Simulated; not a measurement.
# Vibrational modes of Fe₃RhN

Fe₃RhN, cubic, space group Pm3̄m (No. 221), with a = 3.770 Å. The arrows show how the atoms move in three of the vibrations at the zone centre; half a period later all arrows turn round. Modes computed with PBEsol by linear response (a plane-wave cutoff of 420 eV and 12 × 12 × 12 k-points), at the computed lattice constants.

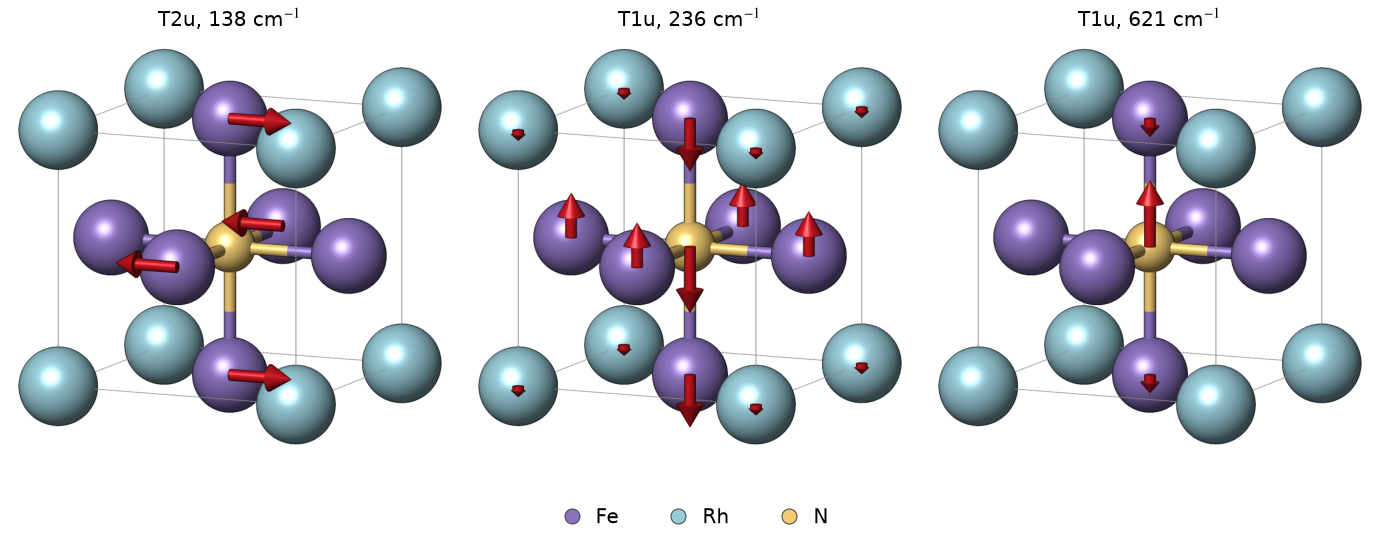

- The T2u mode at 138 cm⁻¹ is threefold, so the motion can also point elsewhere; in it only Fe atoms move.
- The T1u mode at 236 cm⁻¹ is threefold, so the motion can also point elsewhere; in it Fe has 84 % of the kinetic energy.
- The T1u mode at 621 cm⁻¹ is threefold, so the motion can also point elsewhere; in it the Rh atom stays at rest and the Fe atoms and the N atom move.

Whether Fe₃RhN takes this structure at room conditions isn't tested here. The run is spin-polarised and ferromagnetic; other magnetic orders weren't compared here.

Run time: 3.9 min on 4 threads of Arm Neoverse V2, shared host (DFPT phonons, PBEsol, spin-polarised, Fe3RhN, 5 atoms, k-mesh 12×12×12, cutoff 420 eV).
